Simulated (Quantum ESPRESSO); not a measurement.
# Bands by layer and vacuum level of monolayer SnO, strain -1 %, part 3 of 4

Wanted: the bands by layer, the work function or ionisation potential, and valence spectra of monolayer SnO, strain -1 %. Spin–orbit coupling is left out of the bands unless a step names it.

Quantum ESPRESSO 7.5; DFT, PBEsol, plane waves, ultrasoft GBRV pseudopotentials, scalar-relativistic.

So far, gap on the k-mesh (eV): step 2 (relaxation) 2.56; step 3 (self-consistent run) 2.58.

**5. Projected DOS and spectra**

projwfc.x splits the states by atom and shell, which the spectra need, since each shell has its own cross section.

File projwfc.in:

```
&projwfc
  prefix = 'pes'
  outdir = './tmp'
  filpdos = 'pes'
  ngauss = 0
  degauss = 0.00882
  DeltaE = 0.05
  Emin = -30.27
  Emax = 11.73
/
```

On the command line:

```sh
> OMP_NUM_THREADS=1 mpirun -n 4 projwfc.x -in projwfc.in > projwfc.out
```

Output:

```text
[banner, memory and clock lines left out]
Program PROJWFC v.7.5 starts

          URL

     ./tmp/pes.save/

     IMPORTANT: XC functional enforced from input :
     Exchange-correlation= PBESOL
                           (   1   4  10   8   0   0   0)
     Any further DFT definition will be discarded
     Please, verify this is what you really want

     negative rho (up, down):  2.191E-04 0.000E+00

     Gaussian broadening (read from input): ngauss,degauss=   0    0.008820

     Calling projwave ....
     one sub-group per band group will be used

     linear algebra parallelized on   4 procs

  Problem Sizes
  natomwfc =           26
  nx       =           13
  nbnd     =           28
  nkstot   =           34
  npwx     =         1852
  nkb      =           62

     Atomic states used for projection
     (read from pseudopotential files):

     state #   1: atom   1 (Sn ), wfc  1 (l=2 m= 1)
     state #   2: atom   1 (Sn ), wfc  1 (l=2 m= 2)
     state #   3: atom   1 (Sn ), wfc  1 (l=2 m= 3)
     state #   4: atom   1 (Sn ), wfc  1 (l=2 m= 4)
     state #   5: atom   1 (Sn ), wfc  1 (l=2 m= 5)
     state #   6: atom   1 (Sn ), wfc  2 (l=0 m= 1)
     state #   7: atom   1 (Sn ), wfc  3 (l=1 m= 1)
     state #   8: atom   1 (Sn ), wfc  3 (l=1 m= 2)
     state #   9: atom   1 (Sn ), wfc  3 (l=1 m= 3)
     state #  10: atom   2 (O  ), wfc  1 (l=0 m= 1)
     state #  11: atom   2 (O  ), wfc  2 (l=1 m= 1)
     state #  12: atom   2 (O  ), wfc  2 (l=1 m= 2)
     state #  13: atom   2 (O  ), wfc  2 (l=1 m= 3)
     state #  14: atom   3 (O  ), wfc  1 (l=0 m= 1)
     state #  15: atom   3 (O  ), wfc  2 (l=1 m= 1)
     state #  16: atom   3 (O  ), wfc  2 (l=1 m= 2)
     state #  17: atom   3 (O  ), wfc  2 (l=1 m= 3)
     state #  18: atom   4 (Sn ), wfc  1 (l=2 m= 1)
     state #  19: atom   4 (Sn ), wfc  1 (l=2 m= 2)
     state #  20: atom   4 (Sn ), wfc  1 (l=2 m= 3)
     state #  21: atom   4 (Sn ), wfc  1 (l=2 m= 4)
     state #  22: atom   4 (Sn ), wfc  1 (l=2 m= 5)
     state #  23: atom   4 (Sn ), wfc  2 (l=0 m= 1)
     state #  24: atom   4 (Sn ), wfc  3 (l=1 m= 1)
     state #  25: atom   4 (Sn ), wfc  3 (l=1 m= 2)
     state #  26: atom   4 (Sn ), wfc  3 (l=1 m= 3)

 k =   0.0000000000  0.0000000000  0.0000000000
==== e(   1) =   -22.05846 eV ====
     psi = 0.445*[#   4]+0.435*[#  21]+0.052*[#  10]+0.052*[#  14]+0.008*[#   5]
          +0.008*[#  22]
    |psi|^2 = 1.000
==== e(   2) =   -21.67143 eV ====
     psi = 0.291*[#   3]+0.270*[#  20]+0.223*[#   2]+0.206*[#  19]+0.003*[#  12]
          +0.003*[#  16]+0.002*[#  13]+0.002*[#  17]
    |psi|^2 = 1.000
==== e(   3) =   -21.67063 eV ====
     psi = 0.491*[#  21]+0.482*[#   4]+0.009*[#  22]+0.009*[#   5]+0.004*[#  11]
          +0.004*[#  15]
    |psi|^2 = 1.000
==== e(   4) =   -21.61671 eV ====
     psi = 0.572*[#   5]+0.391*[#  22]+0.010*[#   4]+0.007*[#  21]+0.006*[#  18]
          +0.005*[#  10]+0.005*[#  14]
    |psi|^2 = 1.000
==== e(   5) =   -21.59929 eV ====
     psi = 0.311*[#   1]+0.281*[#  22]+0.251*[#  18]+0.148*[#   5]+0.005*[#  21]
          +0.003*[#   4]
    |psi|^2 = 1.000
==== e(   6) =   -21.58667 eV ====
     psi = 0.309*[#   2]+0.252*[#  19]+0.236*[#   3]+0.193*[#  20]+0.003*[#  13]
          +0.002*[#  17]+0.002*[#  16]+0.002*[#  12]
    |psi|^2 = 1.000
==== e(   7) =   -21.54405 eV ====
     psi = 0.392*[#   1]+0.298*[#  22]+0.230*[#   5]+0.068*[#  18]+0.005*[#  21]
          +0.004*[#   4]+0.001*[#  11]+0.001*[#  15]
    |psi|^2 = 1.000
==== e(   8) =   -21.53794 eV ====
     psi = 0.665*[#  18]+0.287*[#   1]+0.027*[#   5]+0.007*[#  22]+0.005*[#  10]
          +0.005*[#  14]+0.001*[#  23]
    |psi|^2 = 1.000
==== e(   9) =   -21.53416 eV ====
     psi = 0.311*[#  19]+0.253*[#   2]+0.237*[#  20]+0.193*[#   3]+0.001*[#  12]
          +0.001*[#  16]+0.001*[#  17]
    |psi|^2 = 1.000
==== e(  10) =   -21.53076 eV ====
     psi = 0.294*[#  20]+0.272*[#   3]+0.224*[#  19]+0.208*[#   2]
    |psi|^2 = 1.000
==== e(  11) =   -20.37908 eV ====
     psi = 0.347*[#  10]+0.347*[#  14]+0.080*[#  23]+0.080*[#   6]+0.058*[#   7]
          +0.058*[#  24]+0.008*[#  18]+0.008*[#   1]+0.006*[#   5]+0.006*[#  22]

    |psi|^2 = 0.998
==== e(  12) =   -17.45033 eV ====
     psi = 0.446*[#  10]+0.446*[#  14]+0.052*[#  21]+0.051*[#   4]
    |psi|^2 = 0.997
==== e(  13) =    -8.70730 eV ====
     psi = 0.264*[#   6]+0.263*[#  23]+0.216*[#  11]+0.216*[#  15]+0.017*[#   7]
          +0.017*[#  24]+0.001*[#   1]+0.001*[#  18]
    |psi|^2 = 0.997
==== e(  14) =    -6.50476 eV ====
     psi = 0.231*[#  17]+0.230*[#  13]+0.176*[#  12]+0.176*[#  16]+0.049*[#  25]
          +0.049*[#   8]+0.038*[#  26]+0.038*[#   9]+0.002*[#   2]+0.002*[#  19]
          +0.002*[#   3]+0.002*[#  20]
    |psi|^2 = 0.996
==== e(  15) =    -6.18556 eV ====
     psi = 0.216*[#  12]+0.216*[#  16]+0.165*[#  17]+0.165*[#  13]+0.063*[#  26]
          +0.063*[#   9]+0.048*[#   8]+0.049*[#  25]+0.003*[#   3]+0.003*[#  20]
          +0.002*[#   2]+0.002*[#  19]
    |psi|^2 = 0.994
==== e(  16) =    -5.29639 eV ====
     psi = 0.403*[#  23]+0.403*[#   6]+0.047*[#  10]+0.047*[#  14]+0.045*[#   7]
          +0.045*[#  24]
    |psi|^2 = 0.991
[...]
psi = 0.258*[#  16]+0.258*[#  12]+0.198*[#  13]+0.197*[#  17]+0.022*[#   8]
          +0.022*[#  25]+0.017*[#   9]+0.017*[#  26]+0.001*[#   2]+0.001*[#  19]

[...]
psi = 0.488*[#  11]+0.488*[#  15]+0.004*[#   4]+0.004*[#  21]
[...]
psi = 0.270*[#  13]+0.270*[#  17]+0.206*[#  16]+0.206*[#  12]+0.011*[#   9]
          +0.011*[#  26]+0.008*[#   8]+0.008*[#  25]
[...]
+0.100*[#   6]
[...]
+0.011*[#  23]
[...]
+0.048*[#  15]
[...]
psi = 0.015*[#   7]+0.015*[#  24]+0.004*[#  10]+0.004*[#  14]
[...]
+0.010*[#  17]+0.008*[#  16]+0.007*[#  12]
[...]
psi = 0.008*[#   7]+0.008*[#  24]
[...]
+0.017*[#  12]+0.014*[#  13]+0.013*[#  17]
[...]
psi = 0.017*[#   7]+0.017*[#  24]+0.004*[#  10]+0.004*[#  14]
[...]
psi = 0.004*[#  11]+0.004*[#  15]+0.002*[#   6]+0.002*[#  23]
[...]
k =   0.0000000000  0.1261329258  0.0000000000
[...]
+0.024*[#  20]+0.007*[#   5]+0.007*[#  22]+0.001*[#   9]+0.001*[#  26]

[...]
+0.007*[#   1]+0.006*[#  20]+0.006*[#  10]+0.006*[#  14]+0.005*[#  18]
          +0.003*[#  15]+0.003*[#  11]+0.003*[#  22]+0.001*[#   2]
[...]
+0.006*[#  22]+0.004*[#   5]+0.003*[#  16]+0.002*[#  12]+0.002*[#  18]
[...]
+0.003*[#  11]+0.003*[#  15]+0.003*[#   8]+0.003*[#  25]
[...]
+0.002*[#  14]
[...]
+0.002*[#  24]
[...]
+0.001*[#  14]
[...]
+0.105*[#   6]+0.002*[#  17]+0.002*[#  13]
[...]
+0.028*[#  17]+0.015*[#   6]+0.014*[#  23]
[...]
+0.001*[#  12]+0.001*[#  16]
[...]
+0.002*[#   6]+0.002*[#  23]
[...]
psi = 0.012*[#   7]+0.012*[#  24]
[...]
+0.001*[#   6]+0.001*[#  23]+0.001*[#  10]+0.001*[#  14]
[...]
+0.008*[#   8]+0.007*[#  25]+0.004*[#  14]+0.004*[#  10]
[...]
+0.003*[#  10]+0.003*[#  13]+0.003*[#  14]
[...]
k =   0.0000000000  0.2522658517  0.0000000000
[...]
+0.005*[#  24]+0.002*[#   9]+0.002*[#  26]
[...]
+0.003*[#  16]+0.003*[#  12]+0.001*[#  13]+0.001*[#  17]
[...]
+0.003*[#  11]+0.002*[#  18]
[...]
+0.001*[#  17]+0.001*[#  13]+0.001*[#  16]
[...]
+0.006*[#  20]+0.006*[#   3]
[...]
+0.002*[#  18]+0.001*[#   5]+0.001*[#  22]
[...]
+0.002*[#  13]+0.002*[#  17]
[...]
+0.003*[#  14]+0.003*[#  26]+0.002*[#  12]+0.002*[#  16]
[...]
+0.005*[#  16]+0.004*[#  12]+0.002*[#  20]+0.002*[#   3]
[...]
+0.006*[#  25]+0.006*[#   8]+0.002*[#  24]+0.001*[#   7]
[...]
+0.003*[#   4]+0.003*[#  21]
[...]
+0.006*[#   8]+0.006*[#  25]
[...]
+0.005*[#  12]+0.004*[#  16]+0.003*[#  11]+0.002*[#  15]
[...]
+0.003*[#  13]+0.003*[#  17]
[...]
+0.001*[#  24]+0.001*[#   7]
[...]
k =   0.0000000000  0.3783987775  0.0000000000
[...]
+0.001*[#   6]+0.001*[#  19]+0.001*[#  22]+0.001*[#  23]
[...]
+0.023*[#   5]+0.021*[#  21]+0.009*[#   4]+0.002*[#   3]
[...]
+0.012*[#  21]+0.012*[#   4]+0.005*[#  13]+0.005*[#  17]
[...]
+0.005*[#   7]+0.005*[#  24]+0.004*[#  13]+0.004*[#  17]
[...]
+0.003*[#   9]+0.003*[#  26]+0.002*[#   8]+0.002*[#  25]
[...]
+0.003*[#   2]+0.003*[#  19]+0.003*[#   9]+0.003*[#  26]
[...]
k =   0.0000000000 -0.5045317034  0.0000000000
[...]
psi = 0.716*[#   8]+0.101*[#  16]+0.002*[#  25]
[...]
psi = 0.714*[#  25]+0.101*[#  12]+0.002*[#   8]
[...]
k =   0.1250000000 -0.0168671254  0.0000000000
[...]
psi = 0.012*[#   7]+0.012*[#  24]
[...]
k =   0.1250000000  0.1092658004  0.0000000000
[...]
psi = 0.293*[#  20]+0.273*[#   3]+0.224*[#  19]+0.209*[#   2]
[...]
psi = 0.017*[#   7]+0.017*[#  24]
[...]
k =   0.1250000000  0.2353987263  0.0000000000
[...]
k =   0.1250000000  0.3615316521  0.0000000000
[...]
k =   0.1250000000 -0.5213988288  0.0000000000
[...]
k =   0.1250000000 -0.3952659029  0.0000000000
[...]
k =   0.1250000000 -0.2691329771  0.0000000000
[...]
k =   0.1250000000 -0.1430000512  0.0000000000
[...]
k =   0.2500000000 -0.0337342508  0.0000000000
[...]
+0.003*[#  22]+0.002*[#   1]+0.002*[#  18]
[...]
psi = 0.414*[#  10]+0.414*[#  14]+0.042*[#  21]+0.042*[#   4]+0.021*[#  
[... cut ...]
    -6.56606 eV ====
[...]
+0.001*[#  10]+0.001*[#   3]+0.001*[#  20]
[...]
k =   0.3750000000 -0.0506013762  0.0000000000
[...]
+0.002*[#  13]+0.002*[#  17]
[...]
+0.001*[#  13]+0.001*[#  17]
[...]
+0.001*[#  23]+0.001*[#   4]+0.001*[#  21]
[...]
+0.002*[#  21]+0.002*[#   6]+0.002*[#  23]
[...]
+0.003*[#  24]+0.002*[#   3]+0.002*[#  20]
[...]
+0.006*[#  24]+0.005*[#   7]+0.001*[#  12]
[...]
+0.006*[#   7]+0.006*[#  24]+0.003*[#  23]+0.003*[#   6]
[...]
+0.001*[#  11]+0.001*[#  15]
[...]
k =   0.3750000000  0.0755315496  0.0000000000
[...]
+0.002*[#  13]
[...]
+0.002*[#  15]
[...]
+0.001*[#  13]
[...]
+0.001*[#  17]
[...]
+0.035*[#  20]+0.016*[#  21]+0.003*[#  19]+0.001*[#   3]
[...]
+0.003*[#   8]+0.003*[#  25]
[...]
+0.005*[#   7]+0.005*[#  24]+0.005*[#   9]+0.005*[#  26]
[...]
+0.004*[#   6]
[...]
+0.002*[#  20]
[...]
+0.002*[#  10]+0.002*[#  14]+0.002*[#  21]
[...]
+0.007*[#  16]
[...]
+0.005*[#  11]+0.005*[#  15]+0.001*[#   9]+0.001*[#  26]
[...]
+0.002*[#  13]+0.002*[#  17]
[...]
+0.002*[#  17]+0.002*[#  13]
[...]
psi = 0.294*[#  25]+0.255*[#   8]+0.064*[#  16]+0.064*[#  12]+0.032*[#  11]
[...]
+0.008*[#   7]+0.007*[#  24]+0.005*[#  23]+0.004*[#   6]
    |psi|^2 = 0.846
==== e(  23) =     4.01132 eV ====
     psi = 0.220*[#   7]+0.201*[#  24]+0.082*[#  16]+0.078*[#  12]+0.036*[#   6]
          +0.032*[#  23]+0.023*[#  14]+0.023*[#  10]+0.011*[#  13]+0.009*[#  17]
          +0.005*[#   9]+0.003*[#  26]
    |psi|^2 = 0.726
==== e(  24) =     4.15427 eV ====
     psi = 0.205*[#  24]+0.186*[#   7]+0.065*[#  23]+0.061*[#   6]+0.043*[#  26]
          +0.043*[#   9]+0.028*[#  12]+0.024*[#  16]+0.021*[#  17]+0.020*[#  13]
          +0.020*[#  15]+0.020*[#  11]+0.018*[#  25]+0.017*[#   8]
    |psi|^2 = 0.771
==== e(  25) =     4.98203 eV ====
     psi = 0.399*[#   9]+0.387*[#  26]+0.036*[#  13]+0.035*[#  17]+0.009*[#  11]
          +0.008*[#  15]+0.006*[#  10]+0.006*[#  14]+0.003*[#  23]+0.003*[#   6]
          +0.003*[#   7]+0.002*[#  24]
    |psi|^2 = 0.899
==== e(  26) =     5.31921 eV ====
     psi = 0.041*[#   7]+0.037*[#  24]+0.015*[#   9]+0.012*[#  16]+0.011*[#  26]
          +0.011*[#  12]+0.004*[#   6]+0.005*[#  10]+0.004*[#  14]+0.004*[#  23]
          +0.002*[#  11]+0.002*[#  15]+0.001*[#  25]
    |psi|^2 = 0.150
==== e(  27) =     5.36510 eV ====
     psi = 0.185*[#  26]+0.174*[#   9]+0.082*[#  24]+0.078*[#   7]+0.021*[#  12]
          +0.020*[#  16]+0.017*[#  17]+0.016*[#  13]+0.016*[#  15]+0.015*[#  11]
          +0.015*[#   8]+0.015*[#  25]+0.007*[#  23]+0.007*[#   6]+0.003*[#  14]
          +0.003*[#  10]
    |psi|^2 = 0.675
==== e(  28) =     5.77292 eV ====
     psi = 0.127*[#  26]+0.123*[#   9]+0.023*[#  17]+0.023*[#  13]+0.013*[#   8]
          +0.013*[#  25]+0.007*[#  15]+0.007*[#  11]+0.004*[#   7]+0.004*[#  24]
          +0.003*[#   6]+0.003*[#  23]+0.002*[#  12]+0.002*[#  16]
    |psi|^2 = 0.356

 k =   0.3750000000  0.2016644755  0.0000000000
==== e(   1) =   -21.99251 eV ====
     psi = 0.174*[#   2]+0.160*[#  19]+0.141*[#   4]+0.140*[#  21]+0.134*[#  20]
          +0.131*[#   3]+0.051*[#  14]+0.048*[#  10]+0.004*[#  22]+0.003*[#   5]
          +0.003*[#   8]+0.003*[#  26]+0.003*[#   9]+0.003*[#  25]
    |psi|^2 = 1.000
==== e(   2) =   -21.98174 eV ====
     psi = 0.264*[#  19]+0.259*[#   2]+0.133*[#   3]+0.124*[#  20]+
```

The job ended after 1.2 s (4 MPI ranks of Arm Neoverse V2, shared host; 4.6 s of CPU time).

Numbers from this step:

```yaml
zero_of_energy: valence-band maximum
gap_from_the_dos_mesh: 2.578 eV
share_of_occupied_states_in_no_projected_shell: 0.0031 of the occupied states in the window
```

The DOS has structure finer than the step of the table below, so its rows give means over 2.5 eV, whole bins alone (the curve runs from -21.0 to 6.28 eV). Peaks (eV: height): total -20.22: 57.9; O 2p -4.82: 2.25, -4.52: 2.16, -4.02: 2.32, -2.32: 2.43; Sn 5s -7.22: 1.82, -6.82: 0.988, -1.32: 0.778, -0.22: 1.14; Sn 5p 3.38: 2.23, 4.18: 1.37, 5.38: 3.15, 5.88: 2.58; O 2s -20.62: 1.40, -17.32: 1.79, -16.82: 1.76, -16.42: 1.37.

DOS against E, zero at the valence-band maximum; means over each step; values in states/eV/cell:

```csv
E (eV),total,O 2p,Sn 5s,Sn 5p,O 2s,Sn 4d
-17.5,1.44,0.00923,0.0548,0.158,1.03,0.185
-15.0,0.0962,1.3e-4,6.7e-5,0.00194,0.0835,0.0105
-12.5,0,0,0,0,0,0
-10.0,0,0,0,0,0,0
-7.5,1.10,0.551,0.494,0.0261,0.0210,0.00264
-5.0,1.89,1.21,0.272,0.337,0.0542,0.00840
-2.5,1.93,1.45,0.135,0.295,0.0239,0.00809
0.0,1.48,0.690,0.377,0.391,0.00286,0.00127
2.5,1.20,0.134,0.0466,0.793,0.0841,9.0e-4
5.0,2.83,0.349,0.129,1.46,0.0517,0.00134
```

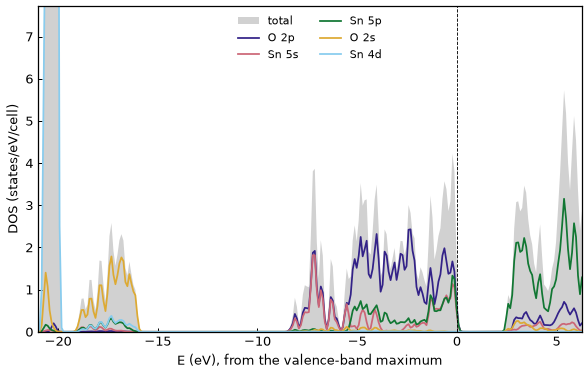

DOS, plotted against E. The peaks of deep states run off the scale.

Simulated valence spectra by photon energy, shown to 13 eV, since a deeper line would dwarf them at some energies; the 100 % can be that line's tail at the edge; this run's widths, added to any smearing of the DOS itself: Gaussian 0.3 eV, Lorentzian 0.2 eV plus 0.05 an eV of depth. Intensity against binding energy, zero at the valence-band maximum; values in % of the maximum within 13 eV:

```csv
binding energy (eV),21.2 eV,60 eV,1486.7 eV,8047.8 eV
-1,3.28,5.18,6.73,3.58
0,47.9,44.4,64.5,63.7
1,70.9,67.4,74.9,71.8
2,75.9,75.9,42.4,27.9
3,86.2,86.6,37.3,16.9
4,91.7,91.7,60.2,39.9
5,84.1,85.1,62.0,42.0
6,28.2,34.0,42.0,36.3
7,47.7,55.0,73.7,76.5
8,18.4,25.3,34.0,28.1
9,3.81,11.6,17.9,7.24
10,1.67,11.1,18.3,4.86
11,1.02,12.7,21.5,4.77
12,-,15.5,26.9,5.46
```

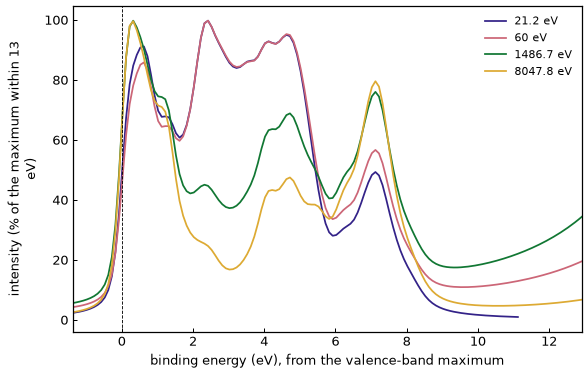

Intensity against binding energy.

Maxima picked by a test of local sharpness, so broad peaks and shoulders can be missing; peaks within 0.45 eV of a curve's cut are left out. Valence peaks, by row:

```csv
photon energy (eV),binding energy (eV),height (% of the maximum within 13 eV),main shell,its share (%)
21.2,7.148,49.3,O 2p,98.5
21.2,4.648,95.13,O 2p,93.32
21.2,4.098,92.9,O 2p,93.76
21.2,2.398,100,O 2p,96.57
21.2,0.598,91.49,O 2p,90.13
60,20.25,2285,Sn 4d,99.67
60,7.148,56.67,O 2p,82.45
60,4.648,95.4,O 2p,89.52
60,4.098,92.85,O 2p,90.25
60,2.398,100,O 2p,92.9
60,1.298,64.8,O 2p,90.19
60,0.598,86.06,O 2p,92.18
1487,20.25,3838,Sn 4d,99.27
1487,7.148,76.04,Sn 5s,70.26
1487,4.698,68.94,Sn 5p,28.8
1487,2.348,45.1,O 2p,27.04
1487,0.298,100,Sn 5s,51.71
8048,20.25,648.8,Sn 4d,98.49
8048,7.148,79.63,Sn 5s,94.17
8048,4.698,47.56,Sn 5s,58.42
8048,0.298,100,Sn 5s,72.6
```

The intensity has structure finer than the step of the table below, so its rows give means over 2 eV, whole bins alone (the curve runs from -21.0 to 1.38 eV). Peaks (eV: height): O K -7.1: 50.6, -2.4: 99.6, -0.6: 85.7; O K, E along x -7.1: 49.2, -4.8: 83.9, -2.3: 116, -0.7: 92.0; O K, E along y -7.1: 49.6, -4.8: 83.0, -2.3: 105, -0.7: 113; O K, E along z -7.1: 52.8, -4.1: 132, -0.2: 127.

Shapes are the site's partial DOS without matrix elements, which overweights lines from ligand s bands. Intensity against emission energy less the core level's binding energy, zero at the valence-band maximum; means over each step; values in % of the unpolarised maximum:

```csv
emission energy less the core level's binding energy (eV),O K,"O K, E along x","O K, E along y","O K, E along z"
-20,1.13,1.22,1.21,0.971
-18,0.649,0.809,0.850,0.286
-16,0.451,0.531,0.560,0.262
-14,0.394,0.417,0.410,0.356
-12,0.652,0.692,0.667,0.598
-10,1.70,1.92,1.78,1.39
-8,22.6,25.4,23.5,18.7
-6,40.9,43.4,44.3,35.1
-4,86.0,71.2,69.7,117
-2,76.0,90.4,88.3,49.3
0,41.8,35.8,43.0,46.6
```

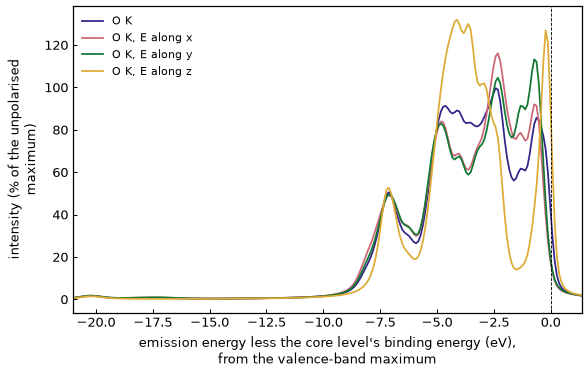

Intensity, plotted against emission energy less the core level's binding energy.

Sums over each group's atoms; left-over states aren't shared out by site. Site centres, by row:

```csv
group,element,shell,occupied states,centre of occupied part (eV),centre up to the window's top (eV)
layer 1,Sn,4d,9.994,-20.14,-20.13
layer 1,Sn,5s,1.687,-4.93,-3.832
layer 1,Sn,5p,1.55,-4.898,1.215
layer 2,O,2s,3.572,-16.75,-14.96
layer 2,O,2p,9.83,-3.651,-2.732
layer 3,Sn,4d,9.998,-20.13,-20.12
layer 3,Sn,5s,1.686,-4.925,-3.827
layer 3,Sn,5p,1.55,-4.9,1.208
```

(Continued in part 4 of 4.)

[Logs are printed without paths, hosts, clocks, repeated set-up lines and the standing remarks that a program may print on its own settings, such as how far it seeks lower states.]

[Hosts, paths, dates, database ids (printed as entryN), source tags and the programs' standing remarks are cut or masked in the printed files.]

[Maps of the electrostatic potential energy from the unnamed code leave out the sawtooth potential of an applied field or a dipole correction, so their vacuum need not be flat; work functions include it.]
